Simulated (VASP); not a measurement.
# Electron bands of WSi₂

WSi₂ (space group I4/mmm, No. 139), a = 3.187 Å and c = 7.773 Å. The bands below were taken from an LDA calculation by VASP (10 × 10 × 10 k-points). Zero is the Fermi level.

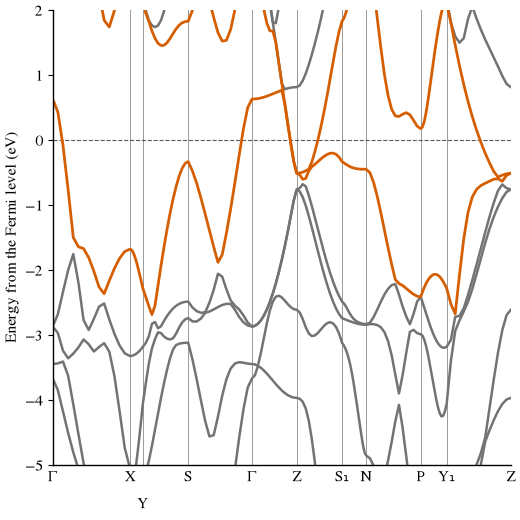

There is no gap: two bands pass through the Fermi level on the path. The lowest of them runs from −2.69 eV between Y and S (about 20 % of the way from Y) to 0.76 eV between Z and Γ (about 33 % of the way from Z). Another, higher up, runs from −0.57 eV between Z and Y₁ (about 20 % of the way from Z) to 3.15 eV between Γ and X (about 47 % of the way from Γ). Spin–orbit coupling is left out; with W in the crystal it would split and shift some of these bands, gaps included.

Measured cost: 58 s on 2 MPI ranks of AMD EPYC 7R43 (Zen 3), shared host (VASP, SCF and bands, LDA, Si2W, 3 atoms, k-mesh 10×10×10, cutoff 400 eV).
